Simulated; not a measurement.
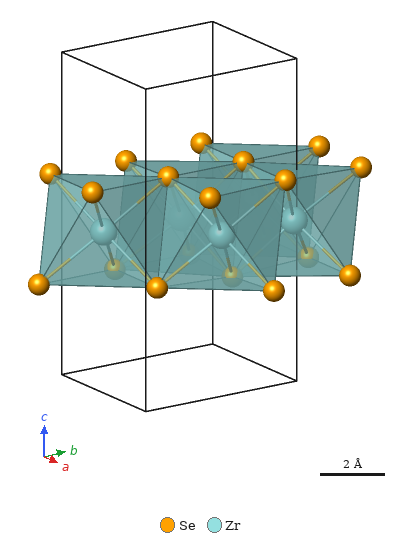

The structure (polyhedral view of the cell of the calculation, with the vacuum cut short, seen slightly off an axis; polyhedra are completed across the faces of the cell).

**Single-point calculation of ZrSe$_{2}$**

ZrSe$_{2}$ (slab, 12 atoms in the cell), computed with DFT PBE+D3(BJ), scalar-relativistic, plane waves, PAW, no spin polarisation.

The structure derives from an entry of the Crystallography Open Database. It belongs to a series of runs on one base structure; here: the slab alone at its places under the adsorbate. Figures and captions count atoms from 1; the log counts them from 0 in places.

Input
```yaml
crystal:
  lattice:
    - [7.51230105, 0.0, 0.0]
    - [-3.756150525, 6.5058435501, 0.0]
    - [0.0, 0.0, 21.7084801168]
  atoms:
    - { symbol: Se, position: [0.3320959008, 0.1679040992, 0.3936424331] }
    - { symbol: Se, position: [0.3320959008, 0.6641918016, 0.3936424331] }
    - { symbol: Se, position: [0.8358081984, 0.1679040992, 0.3936424331] }
    - { symbol: Se, position: [0.8333333333, 0.6666666667, 0.3874792429] }
    - { symbol: Zr, position: [-0.0072019477, -0.0144038953, 0.4644633215] }
    - { symbol: Zr, position: [-0.0072019477, 0.5072019477, 0.4644633215] }
    - { symbol: Zr, position: [0.5, 0.0, 0.4653805809] }
    - { symbol: Zr, position: [0.5144038953, 0.5072019477, 0.4644633215] }
    - { symbol: Se, position: [0.1666666667, 0.3333333333, 0.5364706792] }
    - { symbol: Se, position: [0.1654858885, 0.8327429442, 0.5399996234] }
    - { symbol: Se, position: [0.6672570557, 0.3345141115, 0.5399996234] }
    - { symbol: Se, position: [0.6672570557, 0.8327429442, 0.5399996234] }
basis:
  ecutwfc: 600.0
  fft_grid_basis: typed
kpoints:
  mp_grid: { grid: [6, 6, 1] }
hamiltonian:
  xc: pbe
  dispersion: d3bj
  pseudopotentials: { kind: paw }
scf:
  occupations: { method: gaussian, width: 0.05 }
output:
  forces: true
  eigenvalues: true
  write_density: true
  volumetric_format: npy
efield:
  axis: 3
  dipole_correction: true
  ramp_width: 0.04
```

Command:
```bash
dft run input.yaml --threads 4 --pin off --max-ram 8847MiB --backend cpu --events-out ev --progress --plain --runs-dir out
```

Log
```
Engine: dft, aarch64-unknown-linux-gnu
Pseudopotentials: kind: paw
Pseudopotential: Se, paw, valence charge 16, recommended cutoff 420 eV (normal), Se.paw
Pseudopotential: Zr, paw, valence charge 12, recommended cutoff 420 eV (normal), Zr.paw
Functional definition: PBE
  parameter kappa = 0.804
  parameter beta = 0.06672455060314922
  exchange = pbe_x(kappa = kappa, mu = beta*pi^2/3)
  correlation = pbe_c(beta = beta)
Crystal: 12 atoms, lattice volume = 1060.977 Å³
Basis set: ecut = 600 eV, 35337 PW (Γ), exchange–correlation on 128×128×360 points (8 copies of the dense FFT grid, shifted against one another)
Bands: 106, of which v1, the nominal top of the filled ones, is band 88 counted from 1 (87 counted from 0)
Symmetry: 6 space group operations
Space group: P3m1 (ITA 156), of the structure as read, at distance tolerance 1.0e-4 Å
k-points: 7 of 36 (time reversal used)
Non-local potential: Se, projectors of the file, l = 0: 2, l = 1: 2, l = 2: 3, l = 3: 1
Non-local potential: Zr, projectors of the file, l = 0: 3, l = 1: 2, l = 2: 2, l = 3: 2
PAW form: soft (Blöchl's): semilocal exchange-correlation on the pseudo side does not see the compensation charge
PAW one-centre angular grid: Se, 590 points (default); XC on 64 Gauss nodes
PAW one-centre angular grid: Zr, 590 points (default); XC on 64 Gauss nodes
Initial density: superposition of atomic densities (neutral atoms: chi_scale 0, normalization atom), corrected by the library's trained network
Initial wavefunctions: pseudopotential atomic-orbital guess
Functional: x = pbe(κ = 0.804, μ = 0.2195149727645171), c = pbe(β = 0.06672455060314922)
SCF iter   1: F=—  HF=-60507.298357 eV  |F-HF|=—  |Δ(HF+E_count)|=         —  Δρ=7.87e-4  dr2=1.25e-2  ethr=1.77e-3  p=-0.023 e·Å  D=-3.90e-3 V/Å  ΔV_dip=0.08 eV  dr2_dipole=2.30e-4  V_vac-E_F(+/−)=5.31/5.22 eV  ⟨swp⟩=6.9  Hψ=2587  notcnv=0  defer=8
efield: sawtooth ramp at fractional position 0.9437 (placed from the atoms, in the widest stretch of the axis that holds none; the zero of the levels goes with the place), width 0.0400; the density the first Hamiltonian is built on has a dipole p = -0.023 e·Å; the dipole correction subtracts the counter field D = -3.90e-3 V/Å, which shifts the + side's vacuum level by +0.08 eV against the − side's; the planar-averaged density in the ramp window peaks in size at 1.9e-6 e/Å³
preconditioner: auto → Resta (q_TF=auto, 2.022 Å⁻¹)  ε∞=2.4  [insulator: Δε(μ)=0.345 eV  Ē_g=7.593 eV  σ=0.050 eV  W_gap=1.00  n_scr=162 (ndim 8)  ℏωp=9.1 eV  f_vac=0.696  D(μ)=0.00/eV (n_scr^D=0)  ε∞_Penn≈2.4  vacuum switching on, ρ_ref=4.2e-3 e/Å³]
SCF iter   2: F=—  HF=-60507.296057 eV  |F-HF|=—  |Δ(HF+E_count)|=   2.30e-3  Δρ=4.84e-4  dr2=4.22e-3  ethr=7.12e-6  p=-0.033 e·Å  D=-5.65e-3 V/Å  ΔV_dip=0.12 eV  dr2_dipole=4.61e-4  V_vac-E_F(+/−)=5.37/5.25 eV  ⟨swp⟩=3.0  Hψ=1492  notcnv=0  defer=39
SCF iter   3: F=—  HF=-60507.297023 eV  |F-HF|=—  |Δ(HF+E_count)|=   9.66e-4  Δρ=2.69e-4  dr2=1.89e-3  ethr=2.40e-6  p=-0.020 e·Å  D=-3.48e-3 V/Å  ΔV_dip=0.08 eV  dr2_dipole=3.31e-4  V_vac-E_F(+/−)=5.35/5.28 eV  ⟨swp⟩=2.0  Hψ=828  notcnv=0  defer=39
SCF iter   4: F=—  HF=-60507.297952 eV  |F-HF|=—  |Δ(HF+E_count)|=   9.29e-4  Δρ=1.39e-4  dr2=4.92e-4  ethr=1.08e-6  p=-0.028 e·Å  D=-4.74e-3 V/Å  ΔV_dip=0.10 eV  dr2_dipole=4.09e-5  V_vac-E_F(+/−)=5.38/5.27 eV  ⟨swp⟩=2.1  Hψ=818  notcnv=0  defer=39
SCF iter   5: F=—  HF=-60507.298339 eV  |F-HF|=—  |Δ(HF+E_count)|=   3.87e-4  Δρ=5.31e-5  dr2=2.93e-5  ethr=2.79e-7  p=-0.026 e·Å  D=-4.36e-3 V/Å  ΔV_dip=0.09 eV  dr2_dipole=4.12e-8  V_vac-E_F(+/−)=5.38/5.29 eV  ⟨swp⟩=2.3  Hψ=831  notcnv=0  defer=39
SCF iter   6: F=—  HF=-60507.298536 eV  |F-HF|=—  |Δ(HF+E_count)|=   1.97e-4  Δρ=1.66e-5  dr2=3.45e-6  ethr=1.66e-8  p=-0.025 e·Å  D=-4.33e-3 V/Å  ΔV_dip=0.09 eV  dr2_dipole=3.28e-8  V_vac-E_F(+/−)=5.38/5.29 eV  ⟨swp⟩=2.6  Hψ=930  notcnv=0  defer=39
SCF iter   7: F=—  HF=-60507.298535 eV  |F-HF|=—  |Δ(HF+E_count)|=   2.35e-7  Δρ=3.72e-6  dr2=2.18e-7  ethr=1.96e-9  p=-0.025 e·Å  D=-4.32e-3 V/Å  ΔV_dip=0.09 eV  dr2_dipole=4.57e-10  V_vac-E_F(+/−)=5.39/5.29 eV  ⟨swp⟩=2.0  Hψ=902  notcnv=0  defer=39
SCF iter   8: F=-60507.298536 eV  HF=-60507.298536 eV  |F-HF|=9.51e-8  |Δ(HF+E_count)|=   5.10e-7  Δρ=1.17e-6  dr2=1.47e-8  ethr=5.68e-11  p=-0.025 e·Å  D=-4.32e-3 V/Å  ΔV_dip=0.09 eV  dr2_dipole=9.26e-11  V_vac-E_F(+/−)=5.39/5.29 eV  ⟨swp⟩=14.9  Hψ=3358  notcnv=0
SCF 1 converged in 8 iterations: F = -60507.298536 eV  dr2 = 1.47e-8
  greatest PAW one-centre occupation: 1.000 electrons in one spin orbital (limit 2), on the Se atom at site 3 (counted from 0), in its partial waves of l = 2
```

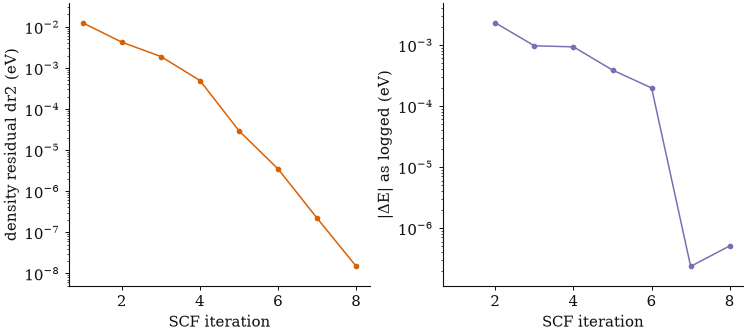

Convergence of the self-consistent field: density residual dr2 and size of the energy change against the SCF iteration. The residual falls at every step.

```
SCF converged after 8 iterations
Free energy (F): -60507.298536 eV
Harris-Foulkes:  -60507.298536 eV  (|F-HF|=9.51e-8)
Internal energy: -60507.298536 eV  (E = F + TS)
E sigma→0 (E₀):  -60507.298536 eV
Entropy (-TS):   -0.000000 eV (-0.000 meV/atom)
Fermi energy:    -1.197948 eV
Dipole field:    D = -0.004323 V/Å  (p = -0.025348 e·Å, saw-weighted, corrected)
Work function:   Φ+ = 5.3874 eV   Φ− = 5.2935 eV
Levels:          The Fermi level and band energies are counted from a zero that moves with the ramp; work functions are not
--- Per-component energies (eV) ---
  E_band       = -5359.267424
  E_kinetic    = 2280.308571
  E_local      = -145057.721538  (includes V_loc(G=0)·N_el)
  E_nonlocal   = -4455.941119
  E_hartree    = 70994.857878
  E_xc         = -1484.091392
  E_vxc        = -1553.545503  (∫ρ·V_xc dr)
  E_paw        = -27101.484733  (= ΣΔE_a)
  E_vpaw       = 1437.884107  (= ΣTr[D̂ρ^β])
  E_aug_tail   = -0.001058  (compensation charges beyond the density's cutoff)
  E_efield     = 0.000055  (sawtooth field / dipole correction)
  E_vefield    = 0.026868  (∫n·V_field dr)
  E_ewald      = 44320.048151
  E_disp       = -3.273351  (pairwise vdW)
  E_smearing   = -0.000000  (= −TS)
  E_closure    = -0.000000  (closes the sum)
  Σ components = -60507.298536   (vs F -60507.298536, Δ=0.00e0)
--- Forces (eV/Å), atoms counted from 1 ---
  atom   1  Se     0.15066158    -0.08698450    -0.13797331
  atom   2  Se    -0.00000000     0.17396900    -0.13797331
  atom   3  Se    -0.15066158    -0.08698450    -0.13797331
  atom   4  Se     0.00000000     0.00000000     0.04038888
  atom   5  Zr     0.00000000     1.23949248     0.36349380
  atom   6  Zr     1.07343197    -0.61974624     0.36349380
  atom   7  Zr    -0.00000000    -0.00000000    -0.08704755
  atom   8  Zr    -1.07343197    -0.61974624     0.36349380
  atom   9  Se    -0.00000000    -0.00000000    -0.25813437
  atom  10  Se     0.00962447     0.00555669    -0.12391715
  atom  11  Se    -0.00000000    -0.01111338    -0.12391715
  atom  12  Se    -0.00962447     0.00555669    -0.12391715
  max |Σ_I F_I| component: 1.70e-5 eV/Å
--- Band table (eV; the first three rows and the last of 7) ---
  k-point 0: bands = ["-50.8367", "-50.8067", "-50.7971", "-50.7971", "-48.4619", "-48.4619", "-48.4590", "-48.4485", "-48.4485", "-48.2812", "-48.2812", "-48.2804", "-48.2801", "-48.2796", "-48.2796", "-48.2764", "-48.2759", "-48.2759", "-48.2709", "-48.2709", "-48.2709", "-48.2700", "-48.2700", "-48.2696", "-48.2214", "-48.2214", "-48.2204", "-48.2179", "-48.2174", "-48.2174", "-48.2156", "-48.2156", "-48.2150", "-48.2102", "-48.2100", "-48.2100", "-48.2100", "-48.2097", "-48.2097", "-47.9787", "-47.9787", "-47.9703", "-47.9703", "-47.9650", "-28.9575", "-28.9575", "-28.9491", "-28.8687", "-28.8269", "-28.8080", "-28.8080", "-28.7980", "-28.7980", "-28.7842", "-28.7428", "-28.7428", "-14.4190", "-13.7277", "-13.6011", "-13.6011", "-13.4565", "-13.2239", "-13.2239", "-13.0719", "-5.9676", "-5.9342", "-5.9342", "-5.5376", "-4.6216", "-4.6106", "-4.6106", "-4.1059", "-4.0435", "-4.0435", "-3.8760", "-3.8760", "-3.8686", "-3.8238", "-3.8238", "-2.9475", "-2.9475", "-2.9052", "-2.5656", "-2.4612", "-2.4367", "-2.4367", "-1.3700", "-1.3700", "-1.0308", "-0.9870", "-0.9870", "-0.2581", "-0.2581", "0.2163", "1.2809", "1.2809", "1.3308", "1.6145", "1.6987", "1.6987", "3.0626", "3.0626", "3.0721", "3.2981", "3.2981", "3.4089"]
  k-point 1: bands = ["-50.8366", "-50.8064", "-50.7975", "-50.7971", "-48.4619", "-48.4619", "-48.4590", "-48.4485", "-48.4485", "-48.2812", "-48.2812", "-48.2805", "-48.2801", "-48.2795", "-48.2795", "-48.2764", "-48.2759", "-48.2759", "-48.2710", "-48.2709", "-48.2709", "-48.2700", "-48.2700", "-48.2696", "-48.2214", "-48.2214", "-48.2204", "-48.2180", "-48.2174", "-48.2174", "-48.2156", "-48.2155", "-48.2151", "-48.2102", "-48.2101", "-48.2100", "-48.2100", "-48.2097", "-48.2097", "-47.9787", "-47.9787", "-47.9703", "-47.9703", "-47.9650", "-28.9503", "-28.9469", "-28.9398", "-28.8659", "-28.8281", "-28.8106", "-28.8089", "-28.8057", "-28.8012", "-28.7852", "-28.7550", "-28.7452", "-14.3576", "-13.7250", "-13.6040", "-13.5777", "-13.4589", "-13.2871", "-13.2507", "-13.0931", "-5.8414", "-5.8124", "-5.7540", "-5.4456", "-4.7152", "-4.6727", "-4.6726", "-4.1467", "-4.0236", "-3.9960", "-3.9739", "-3.8855", "-3.8243", "-3.8096", "-3.7896", "-3.0044", "-2.9598", "-2.8710", "-2.8148", "-2.7682", "-2.4477", "-2.3562", "-1.9527", "-1.6238", "-0.9582", "-0.7274", "-0.6984", "-0.1957", "0.0067", "0.3626", "1.2190", "1.2380", "1.2925", "1.5341", "1.6161", "1.6258", "2.6066", "2.9834", "2.9965", "3.0709", "3.3179", "3.3465"]
  k-point 2: bands = ["-50.8363", "-50.8059", "-50.7984", "-50.7971", "-48.4619", "-48.4619", "-48.4590", "-48.4485", "-48.4485", "-48.2812", "-48.2811", "-48.2806", "-48.2802", "-48.2795", "-48.2795", "-48.2763", "-48.2760", "-48.2759", "-48.2710", "-48.2709", "-48.2708", "-48.2700", "-48.2699", "-48.2697", "-48.2214", "-48.2213", "-48.2205", "-48.2180", "-48.2174", "-48.2173", "-48.2156", "-48.2155", "-48.2152", "-48.2101", "-48.2101", "-48.2100", "-48.2100", "-48.2098", "-48.2097", "-47.9787", "-47.9787", "-47.9703", "-47.9703", "-47.9650", "-28.9331", "-28.9263", "-28.9089", "-28.8590", "-28.8337", "-28.8288", "-28.8197", "-28.8124", "-28.8059", "-28.7847", "-28.7814", "-28.7513", "-14.1877", "-13.7608", "-13.6176", "-13.5134", "-13.4717", "-13.4065", "-13.3217", "-13.1309", "-5.5250", "-5.4959", "-5.3086", "-5.1866", "-4.8136", "-4.7726", "-4.7092", "-4.4662", "-4.1979", "-3.9943", "-3.9779", "-3.8543", "-3.7637", "-3.7468", "-3.7146", "-3.4750", "-3.4650", "-3.0119", "-2.9133", "-2.8966", "-2.5680", "-2.4519", "-2.1236", "-2.0265", "-0.8286", "-0.3734", "-0.2114", "-0.1934", "0.4206", "0.6018", "1.0154", "1.0624", "1.1832", "1.4062", "1.4823", "1.5491", "2.1532", "2.5699", "2.5997", "2.9256", "2.9743", "3.1760"]
  k-point 6: bands = ["-50.8361", "-50.8053", "-50.7994", "-50.7970", "-48.4619", "-48.4619", "-48.4590", "-48.4485", "-48.4485", "-48.2812", "-48.2810", "-48.2807", "-48.2802", "-48.2795", "-48.2794", "-48.2762", "-48.2762", "-48.2759", "-48.2710", "-48.2709", "-48.2708", "-48.2700", "-48.2698", "-48.2698", "-48.2214", "-48.2213", "-48.2206", "-48.2180", "-48.2174", "-48.2173", "-48.2155", "-48.2153", "-48.2153", "-48.2101", "-48.2100", "-48.2100", "-48.2100", "-48.2099", "-48.2097", "-47.9787", "-47.9787", "-47.9703", "-47.9703", "-47.9650", "-28.8997", "-28.8996", "-28.8843", "-28.8667", "-28.8518", "-28.8490", "-28.8358", "-28.8185", "-28.8058", "-28.7850", "-28.7818", "-28.7693", "-13.9113", "-13.7915", "-13.7399", "-13.6085", "-13.4874", "-13.4250", "-13.3493", "-13.1381", "-4.9612", "-4.9606", "-4.9452", "-4.8964", "-4.8396", "-4.7834", "-4.7411", "-4.6814", "-4.6235", "-4.2914", "-4.2749", "-4.2659", "-3.6647", "-3.6021", "-3.5390", "-3.4758", "-3.4245", "-3.3799", "-3.1386", "-3.1146", "-3.0721", "-2.3399", "-2.2616", "-2.0995", "-0.1165", "-0.0681", "-0.0020", "0.0866", "0.1887", "0.4221", "0.7396", "1.0752", "1.1409", "1.2963", "1.4784", "1.5734", "2.2921", "2.3036", "2.3514", "2.6348", "2.8796", "2.8980"]
```

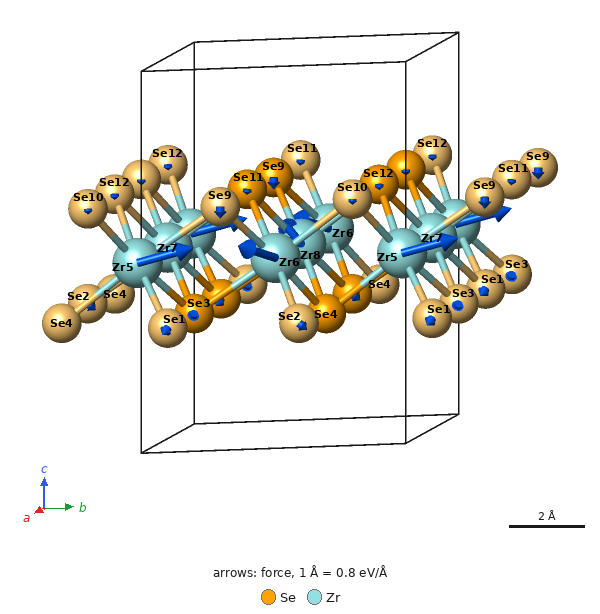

Forces on the atoms as blue arrows (ball-and-stick view of the cell of the calculation, with the vacuum cut short, seen slightly off an axis; neighbours outside the cell are drawn fainter; atoms are numbered from 1 in the order of the input); the smallest are left out. The largest act on Zr5, Zr6, Zr8 (1.29 eV/Å). The geometry is not a stationary point of this energy.

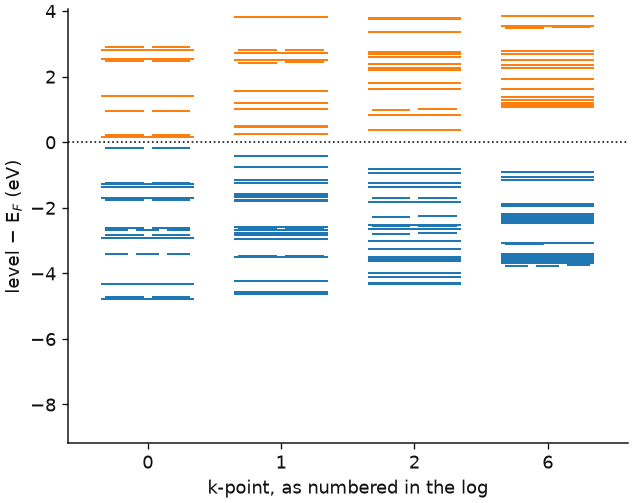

Kohn–Sham levels near the Fermi level (dotted) at the few k-points that the log prints; levels within 0.02 eV of each other stand side by side. Among these points the highest filled and lowest empty levels are 0.34 eV apart, which is the gap on the mesh.

Results in brief

```csv
quantity,value
outcome,converged
electrons treated,176
free energy,−60507.2985 eV
"work function, top face",5.39 eV
"work function, bottom face",5.29 eV
Fermi energy,−1.198 eV
gap on the k-point mesh,0.34 eV
work function (upper face),5.39 eV
largest force (length of the vector),1.292 eV/Å
hardware,"4 threads of Arm Neoverse V2, 24 GiB of memory available, shared host"
wall time,43 s (CPU time 2.8 min)
peak memory,4 GiB
```
